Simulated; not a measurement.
# Formation energy of N_O in SrO

N on an O site (N_O) in SrO (Fm3̄m), in a supercell of 54 atoms. The energies are r²SCAN results of an electronic-structure code. Formation energies are given with chemical potentials of the pure elements. For O that is the O-rich limit. Other conditions shift all charge states alike, by an amount that depends on the compounds of N too. Each straight piece belongs to one charge state, whose charge is the slope; dots mark the transition levels.

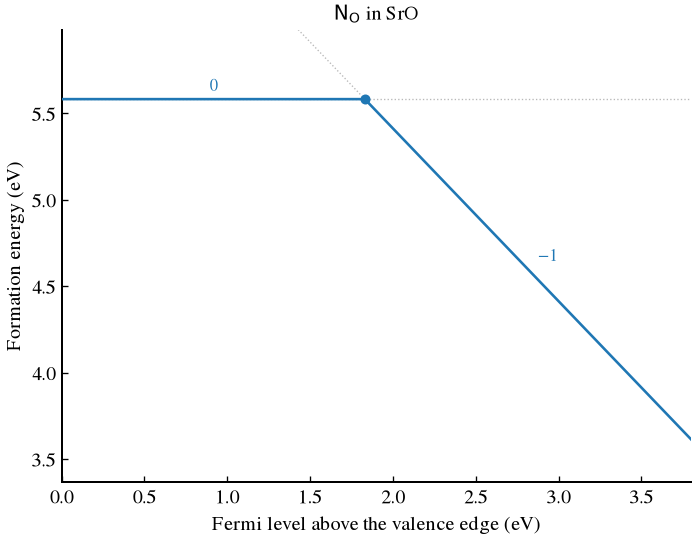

## Exercises

1. Which charge state is the lowest with the Fermi level 0.8 eV above the valence edge, and what does the defect cost there?
2. Where is the level ε(0/−1)?

## Answers

1. 0, at 5.58 eV.
2. 1.83 eV above the valence edge, which is 1.97 eV below the conduction edge.

Charge states from 0 to −1 were run. Charged states carry corrections for the periodic images and the potential's zero, of up to 0.12 eV. The gap is 3.80 eV in r²SCAN, as a rule still less than the measured one. The chemical potential of N is that of the pure element; where a compound with the host's elements holds it more firmly, the true limit is lower, which raises all these energies alike and leaves the levels alone.

Unless a measurement is named, the values are calculated.

Wall times in the study that this comes from, which may hold more runs than are used here, all on 4 threads of Intel Xeon Platinum 8259CL at 2.50GHz (Skylake/Cascade Lake), shared host:

| run | level | formula | atoms | charge | k-mesh | cutoff | runs | wall time |
| --- | --- | --- | --- | --- | --- | --- | --- | --- |
| relaxation of atoms | r2SCAN | Sr27NO26 | 54 | -1 | 1×1×1 | 500 eV | 1 | 91 s |
| relaxation of atoms | r2SCAN, spin-polarised | Sr27NO26 | 54 | 0 | 1×1×1 | 500 eV | 1 | 8.4 min |
| SCF | r2SCAN | SrO | 2 in the unit cell | 0 | 1×1×1 | 500 eV | 1 | 15 s |
| SCF and bands | r2SCAN | SrO | 2 | 0 | 9×9×9 | 500 eV | 2 | 1.4 to 1.6 s each |
| SCF, from a saved state | r2SCAN | Sr27NO26 | 54 | -1 | 2×2×2 | 500 eV | 1 | 91 s |
| SCF, from a saved state | r2SCAN, spin-polarised | Sr27NO26 | 54 | 0 | 2×2×2 | 500 eV | 1 | 13 min |
| SCF and fields at the nuclei, from a saved state | r2SCAN, spin-polarised | Sr27NO26 | 54 | 0 | 2×2×2 | 500 eV | 1 | 4.9 min |
| SCF | r2SCAN | SrO | 54 | 0 | 2×2×2 | 500 eV | 1 | 29 s |
| place-levels (post-processing) | r2SCAN | Sr27NO26 | 54 | 0 | – | – | 1 | 0.36 s |

Each time is that of one step. Some steps read the files of earlier runs, which need not all be listed here.
